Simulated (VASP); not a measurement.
# Where the states of SiC lie

Moissanite (SiC) in the hexagonal space group P6₃mc; a = 3.058 Å and c = 5.019 Å. Computed with LDA in VASP (15 × 15 × 8 k-points). The cell was relaxed with LDA. Zero is the top of the valence band.

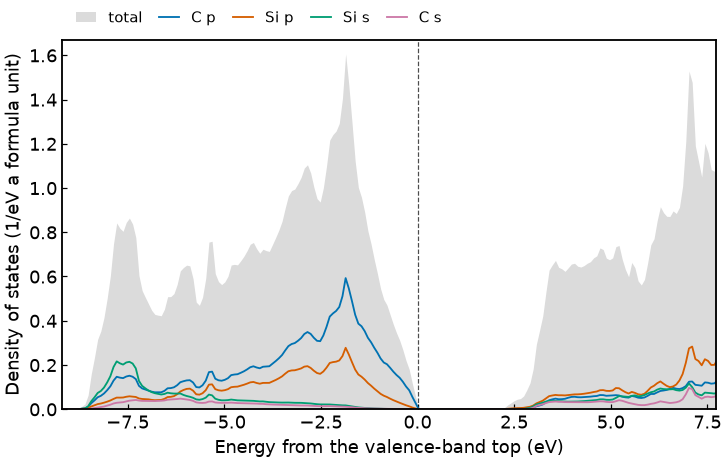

Between 0 and 2.12 eV the mesh has no states: that is the gap. From about −8.7 eV up to zero the filled states follow one another without a break and hold 6 electrons a formula unit. The run's other 2 electrons a formula unit lie deeper. Gaps from LDA tend to fall short of measured ones. What lies between the atoms' spheres is in the total alone. SiC usually takes another structure.

Measured cost: 8.8 s on 4 MPI ranks of Intel Xeon 6975P-C (Granite Rapids), shared host (VASP, SCF and DOS, LDA, SiC, 4 atoms, k-mesh 15×15×8, cutoff 520 eV).
